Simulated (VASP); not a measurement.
# Core-hole spectrum of SiC, part 4 of 5

Aim: an X-ray absorption edge of SiC by the supercell core-hole method. The cell has space group P6_3mc, a computed entry that need not be the common form of this compound. The start is a computed cell from the Materials Project.

VASP 6.6.1, plane waves and PAW; the level of theory is named at each step.

So far. Step 2 (Relaxation): At PBE, with these data sets, the largest force is down to 0.0039 eV/Å. Step 4 (K edge, Wyckoff site Si a, full hole): The smoothed xx curve reaches a tenth of its top at about 1796 eV.

**5. K edge, Wyckoff site Si a, half hole**

This step: supercell core-hole method, r2SCAN, half hole; plane waves and PAW (Si, Si, C) (VASP 6.6.1).

Half an electron is taken from the core level (CLZ = 0.5) and none is added to the valence: the transition-potential approximation. NBANDS covers the range above the edge. The first density still holds the charge taken from the core, which is what the BRMIX lines of the log report.

The input, INCAR:

```
SYSTEM = SiC
PREC = Accurate
ENCUT = 400
EDIFF = 1E-06
NELM = 100
ISMEAR = 0
SIGMA = 0.05
LREAL = Auto
ALGO = Normal
METAGGA = R2SCAN
LASPH = .TRUE.
NBANDS = 568
LWAVE = .FALSE.
LCHARG = .FALSE.
ICORELEVEL = 2
CLNT = 1
CLN = 1
CLL = 0
CLZ = 0.5
CH_LSPEC = .TRUE.
CH_NEDOS = 1500
CH_SIGMA = 1
NELECT = 288
```

The input, POSCAR:

```
SiC
1.0
    9.2270824491      0.0000000000      0.0000000000
   -4.6135412244      7.9908878037      0.0000000000
    0.0000000000      0.0000000000     10.0706464800
Si Si C
1 35 36
Direct
    0.0000000000      0.0000000000      0.1878943800
    0.0000000000      0.3333333333      0.1878943800
    0.0000000000      0.6666666667      0.1878943800
    0.3333333333      0.0000000000      0.1878943800
    0.3333333333      0.3333333333      0.1878943800
    0.3333333333      0.6666666667      0.1878943800
    0.6666666667      0.0000000000      0.1878943800
    0.6666666667      0.3333333333      0.1878943800
    0.6666666667      0.6666666667      0.1878943800
    0.0000000000      0.0000000000      0.6878943800
    0.0000000000      0.3333333333      0.6878943800
    0.0000000000      0.6666666667      0.6878943800
    0.3333333333      0.0000000000      0.6878943800
    0.3333333333      0.3333333333      0.6878943800
    0.3333333333      0.6666666667      0.6878943800
    0.6666666667      0.0000000000      0.6878943800
    0.6666666667      0.3333333333      0.6878943800
    0.6666666667      0.6666666667      0.6878943800
    0.1111111111      0.2222222222      0.4378419800
    0.1111111111      0.5555555556      0.4378419800
    0.1111111111      0.8888888889      0.4378419800
    0.4444444444      0.2222222222      0.4378419800
    0.4444444444      0.5555555556      0.4378419800
    0.4444444444      0.8888888889      0.4378419800
    0.7777777778      0.2222222222      0.4378419800
    0.7777777778      0.5555555556      0.4378419800
    0.7777777778      0.8888888889      0.4378419800
    0.2222222222      0.1111111111      0.9378419800
    0.2222222222      0.4444444444      0.9378419800
    0.2222222222      0.7777777778      0.9378419800
    0.5555555556      0.1111111111      0.9378419800
    0.5555555556      0.4444444444      0.9378419800
    0.5555555556      0.7777777778      0.9378419800
    0.8888888889      0.1111111111      0.9378419800
    0.8888888889      0.4444444444      0.9378419800
    0.8888888889      0.7777777778      0.9378419800
    0.0000000000      0.0000000000      0.0004600500
    0.0000000000      0.3333333333      0.0004600500
    0.0000000000      0.6666666667      0.0004600500
    0.3333333333      0.0000000000      0.0004600500
    0.3333333333      0.3333333333      0.0004600500
    0.3333333333      0.6666666667      0.0004600500
    0.6666666667      0.0000000000      0.0004600500
    0.6666666667      0.3333333333      0.0004600500
    0.6666666667      0.6666666667      0.0004600500
    0.0000000000      0.0000000000      0.5004600500
    0.0000000000      0.3333333333      0.5004600500
    0.0000000000      0.6666666667      0.5004600500
    0.3333333333      0.0000000000      0.5004600500
    0.3333333333      0.3333333333      0.5004600500
    0.3333333333      0.6666666667      0.5004600500
    0.6666666667      0.0000000000      0.5004600500
    0.6666666667      0.3333333333      0.5004600500
    0.6666666667      0.6666666667      0.5004600500
    0.1111111111      0.2222222222      0.2498025900
    0.1111111111      0.5555555556      0.2498025900
    0.1111111111      0.8888888889      0.2498025900
    0.4444444444      0.2222222222      0.2498025900
    0.4444444444      0.5555555556      0.2498025900
    0.4444444444      0.8888888889      0.2498025900
    0.7777777778      0.2222222222      0.2498025900
    0.7777777778      0.5555555556      0.2498025900
    0.7777777778      0.8888888889      0.2498025900
    0.2222222222      0.1111111111      0.7498025900
    0.2222222222      0.4444444444      0.7498025900
    0.2222222222      0.7777777778      0.7498025900
    0.5555555556      0.1111111111      0.7498025900
    0.5555555556      0.4444444444      0.7498025900
    0.5555555556      0.7777777778      0.7498025900
    0.8888888889      0.1111111111      0.7498025900
    0.8888888889      0.4444444444      0.7498025900
    0.8888888889      0.7777777778      0.7498025900
```

The input, KPOINTS:

```
Automatic mesh
0
Gamma
2 2 2
0 0 0
```

The projector-augmented-wave data sets are Si, Si and C (PBE family, release 64).

Launch:

```console
mpirun -np 8 vasp_std
```

The log of the run:

```text
[... set-up lines as in an earlier step ...]
 entering main loop
       N       E                     dE             d eps       ncg     rms          rms(c)
DAV:   1     0.409923808199E+03    0.40992E+03   -0.90256E+04  4544   0.384E+02
DAV:   2    -0.710655071019E+03   -0.11206E+04   -0.10573E+04  5488   0.117E+02
DAV:   3    -0.755781160354E+03   -0.45126E+02   -0.44351E+02  5480   0.201E+01
DAV:   4    -0.756013935821E+03   -0.23278E+00   -0.23268E+00  5480   0.154E+00
DAV:   5    -0.756014724736E+03   -0.78892E-03   -0.78889E-03  5408   0.945E-02BRMIX: very serious problems
 the old and the new charge density differ
 old charge density:   288.50000 new  288.00000
    0.546E+01
DAV:   6    -0.647772644632E+03    0.10824E+03   -0.24913E+01  5032   0.716E+00    0.304E+01
DAV:   7    -0.649046057995E+03   -0.12734E+01   -0.16605E+01  5512   0.369E+00    0.143E+01
DAV:   8    -0.649347935129E+03   -0.30188E+00   -0.32212E-01  5000   0.702E-01    0.190E+00
DAV:   9    -0.649358250981E+03   -0.10316E-01   -0.50557E-02  5544   0.254E-01    0.774E-01
DAV:  10    -0.649362837361E+03   -0.45864E-02   -0.77679E-03  5192   0.899E-02    0.201E-01
DAV:  11    -0.649362867375E+03   -0.30013E-04   -0.55791E-04  5328   0.288E-02    0.475E-02
DAV:  12    -0.649362876524E+03   -0.91493E-05   -0.58672E-05  5432   0.883E-03    0.264E-02
DAV:  13    -0.649362879634E+03   -0.31103E-05   -0.18533E-05  5016   0.412E-03    0.147E-02
DAV:  14    -0.649362879332E+03    0.30272E-06   -0.64808E-07  4496   0.902E-04
   1 F= -.64936288E+03 E0= -.64936288E+03  d E =-.102687E-12
 Starting Core_Hole_Spec
 Ending Core_Hole_Spec
```

Elapsed: 7.5 min, on 8 MPI ranks of AMD EPYC 9R45, shared host; peak memory 2.3 GiB; 52 min of CPU time.

Parts of OUTCAR (step 5):

```text
NELECT = 288

 the core state eigenenergies are
   1-  1s  -1885.6298  2s   -152.4126  2p   -109.6566
   2-  1s  -1798.2985  2s   -133.2300  2p    -88.8581
   3-  1s  -1798.2985  2s   -133.2300  2p    -88.8581
   4-  1s  -1798.2985  2s   -133.2300  2p    -88.8581
   5-  1s  -1798.2985  2s   -133.2300  2p    -88.8581
   6-  1s  -1798.2138  2s   -133.1431  2p    -88.7713
   7-  1s  -1798.2985  2s   -133.2300  2p    -88.8581
   8-  1s  -1798.2128  2s   -133.1375  2p    -88.7660
   9-  1s  -1798.2985  2s   -133.2300  2p    -88.8581
  10-  1s  -1798.1959  2s   -133.1236  2p    -88.7519
  11-  1s  -1798.1526  2s   -133.0804  2p    -88.7087
  12-  1s  -1798.1526  2s   -133.0804  2p    -88.7087
  13-  1s  -1798.1526  2s   -133.0804  2p    -88.7087
  14-  1s  -1798.1526  2s   -133.0804  2p    -88.7087
  15-  1s  -1798.1237  2s   -133.0516  2p    -88.6799
  16-  1s  -1798.1526  2s   -133.0804  2p    -88.7087
  17-  1s  -1798.1290  2s   -133.0576  2p    -88.6858
  18-  1s  -1798.1526  2s   -133.0804  2p    -88.7087
  19-  1s  -1798.2945  2s   -133.2336  2p    -88.8613
  20-  1s  -1798.2083  2s   -133.1426  2p    -88.7706
  21-  1s  -1798.2945  2s   -133.2336  2p    -88.8613
  22-  1s  -1798.1943  2s   -133.1295  2p    -88.7574
  23-  1s  -1798.2083  2s   -133.1426  2p    -88.7706
  24-  1s  -1798.2083  2s   -133.1426  2p    -88.7706
  25-  1s  -1798.1943  2s   -133.1295  2p    -88.7574
[...]
71-  1s   -264.7098
  72-  1s   -264.7603

 E-fermi :   8.3485

 k-point     1 :       0.0000    0.0000    0.0000
  band No.  band energies     occupation
    ...
    140       7.4767      2.00000
    141       7.4767      2.00000
    142       8.0377      2.00000
    143       8.0987      2.00000
    144       8.0987      2.00000
    145      11.3246      0.00000
    146      11.4518      0.00000
    147      11.4518      0.00000
    148      11.5382      0.00000
    149      11.5662      0.00000
    ...

  Total      -11.5462228    -11.5462228    -11.9053834     -0.0000000      0.0000000      0.0000000
  in kB      -24.9134418    -24.9134418    -25.6884075     -0.0000000      0.0000000      0.0000000
  external PRESSURE =     -25.1717637 kB  Pullay stress =       0.0000000 kB

 POSITION                                       TOTAL-FORCE (eV/Angst)
 -----------------------------------------------------------------------------------
      0.00000      0.00000      1.89222         0.000000     -0.000000     -0.088152
     -1.53785      2.66363      1.89222        -0.388644      0.124899     -0.204322
     -3.07569      5.32726      1.89222        -0.086156     -0.399025     -0.204322
      3.07569      0.00000      1.89222         0.302488      0.274126     -0.204322
      1.53785      2.66363      1.89222         0.388644      0.124899     -0.204322
     -0.00000      5.32726      1.89222         0.000000     -0.000000     -0.093082
      6.15139      0.00000      1.89222        -0.302488      0.274126     -0.204322
      4.61354      2.66363      1.89222         0.000000     -0.000000     -0.089709
      3.07569      5.32726      1.89222         0.086156     -0.399025     -0.204322
      0.00000      0.00000      6.92754         0.000000     -0.000000     -0.003439
     -1.53785      2.66363      6.92754         0.033270      0.060487      0.045268
     -3.07569      5.32726      6.92754         0.069018     -0.001431      0.045268
      3.07569      0.00000      6.92754         0.035748     -0.059056      0.045268
      1.53785      2.66363      6.92754        -0.033270      0.060487      0.045268
     -0.00000      5.32726      6.92754         0.000000     -0.000000      0.027202
      6.15139      0.00000      6.92754        -0.035748     -0.059056      0.045268
      4.61354      2.66363      6.92754         0.000000     -0.000000      0.021229
      3.07569      5.32726      6.92754        -0.069018     -0.001431      0.045268
      0.00000      1.77575      4.40935        -0.000000     -0.004345      0.448960
     -1.53785      4.43938      4.40935         0.023673      0.013668      0.116977
     -3.07569      7.10301      4.40935        -0.003763      0.002173      0.448960
      3.07569      1.77575      4.40935         0.040063      0.023131      0.064560
      1.53785      4.43938      4.40935        -0.023673      0.013668      0.116977
     -0.00000      7.10301      4.40935        -0.000000     -0.027336      0.116977
[...]
-----------------------------------------------------------------------------------
    total drift:                               -0.000004     -0.000004     -0.004629

  FREE ENERGIE OF THE ION-ELECTRON SYSTEM (eV)
  ---------------------------------------------------
  free  energy   TOTEN  =      -649.3628793316 eV

  energy  without entropy=     -649.3628793316  energy(sigma->0) =     -649.36287933

[... 8 parts as in an earlier step ...]

[... 5 further parts left out ...]
```

Numbers from this step:

* free energy (TOTEN): -649.3629 eV
* Fermi energy: 8.348 eV

The imaginary dielectric function times 10^5 has structure finer than the step of the table below, so its rows give means over 2.5 eV, whole bins alone (the curve runs from 1793 to 1838 eV). Peaks (eV: height): xx 1802.60: 0.577, 1816.78: 0.538; zz 1801.19: 0.519, 1817.25: 0.395.

Smoothed further by a Gaussian, to a width of roughly 2 to 2.4 eV in all; heights scale with one over the cell volume; the energy axis is the program's own, and the fall at its high end is where NBANDS ends. The imaginary dielectric function times 10^5 by photon energy; means over each step:

| photon energy (eV) | xx | zz |
| --- | --- | --- |
| 1795.0 | 0.00279 | 0.00361 |
| 1797.5 | 0.0852 | 0.0871 |
| 1800.0 | 0.292 | 0.383 |
| 1802.5 | 0.518 | 0.434 |
| 1805.0 | 0.329 | 0.278 |
| 1807.5 | 0.285 | 0.282 |
| 1810.0 | 0.160 | 0.238 |
| 1812.5 | 0.117 | 0.203 |
| 1815.0 | 0.273 | 0.208 |
| 1817.5 | 0.442 | 0.359 |
| 1820.0 | 0.212 | 0.226 |
| 1822.5 | 0.149 | 0.163 |
| 1825.0 | 0.128 | 0.145 |
| 1827.5 | 0.0259 | 0.0254 |
| 1830.0 | 1.3e-4 | 1.2e-4 |
| 1832.5 | 0 | 0 |

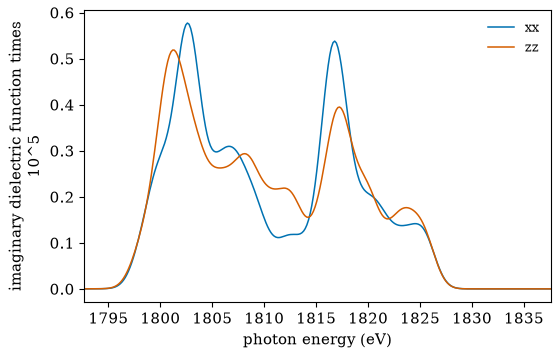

Imaginary dielectric function times 10^5, plotted against photon energy.

The smoothed xx curve reaches a tenth of its top at about 1797 eV.

**6. K edge, Wyckoff site Si a, no hole**

This step: supercell core-hole method, r2SCAN, no hole; plane waves and PAW (Si, Si, C) (VASP 6.6.1).

With CLZ = 0 the final states feel no hole, which shows what the hole does. NBANDS covers the range above the edge.

Edit INCAR of step 5 so:

```diff
@@ -18,3 +18,3 @@
 CLL = 0
-CLZ = 0.5
+CLZ = 0
 CH_LSPEC = .TRUE.
@@ -22,2 +22 @@
 CH_SIGMA = 1
-NELECT = 288
```

POSCAR is that of step 5.

KPOINTS is that of step 5.

Launch:

```console
mpirun -np 8 vasp_std
```

The log of the run:

```text
[... set-up lines as in an earlier step ...]
 entering main loop
       N       E                     dE             d eps       ncg     rms          rms(c)
DAV:   1     0.361146660870E+03    0.36115E+03   -0.90236E+04  4544   0.384E+02
DAV:   2    -0.758533160783E+03   -0.11197E+04   -0.10565E+04  5496   0.117E+02
DAV:   3    -0.803531814083E+03   -0.44999E+02   -0.44225E+02  5480   0.200E+01
DAV:   4    -0.803761077428E+03   -0.22926E+00   -0.22917E+00  5496   0.152E+00
DAV:   5    -0.803761822116E+03   -0.74469E-03   -0.74467E-03  5368   0.917E-02    0.552E+01
DAV:   6    -0.694160327928E+03    0.10960E+03   -0.25646E+01  5032   0.727E+00    0.306E+01
DAV:   7    -0.695582644213E+03   -0.14223E+01   -0.16865E+01  5488   0.371E+00    0.144E+01
DAV:   8    -0.695900566723E+03   -0.31792E+00   -0.27369E-01  4976   0.668E-01    0.188E+00
DAV:   9    -0.695911308416E+03   -0.10742E-01   -0.45601E-02  5536   0.246E-01    0.601E-01
DAV:  10    -0.695915385010E+03   -0.40766E-02   -0.66734E-03  5096   0.731E-02    0.179E-01
DAV:  11    -0.695915594692E+03   -0.20968E-03   -0.40263E-04  5232   0.264E-02    0.613E-02
DAV:  12    -0.695915598753E+03   -0.40616E-05   -0.44605E-05  5176   0.648E-03    0.196E-02
DAV:  13    -0.695915598942E+03   -0.18843E-06   -0.11120E-06  5160   0.122E-03
   1 F= -.69591560E+03 E0= -.69591560E+03  d E =-.273886E-16
 Starting Core_Hole_Spec
 Ending Core_Hole_Spec
```

It took 7.7 min on 8 MPI ranks; peak memory 2.4 GiB; 49 min of CPU time.

(Continued in part 5 of 5.)

[Lines on the potential files, build, host, timing and source positions are cut from VASP's logs without a mark.]

[Logs are printed without paths, hosts, clocks, repeated set-up lines and the standing remarks that a program may print on its own settings, such as how far it seeks lower states.]

[Hosts, paths, dates, database ids (printed as entryN), source tags and the programs' standing remarks are cut or masked in the printed files.]
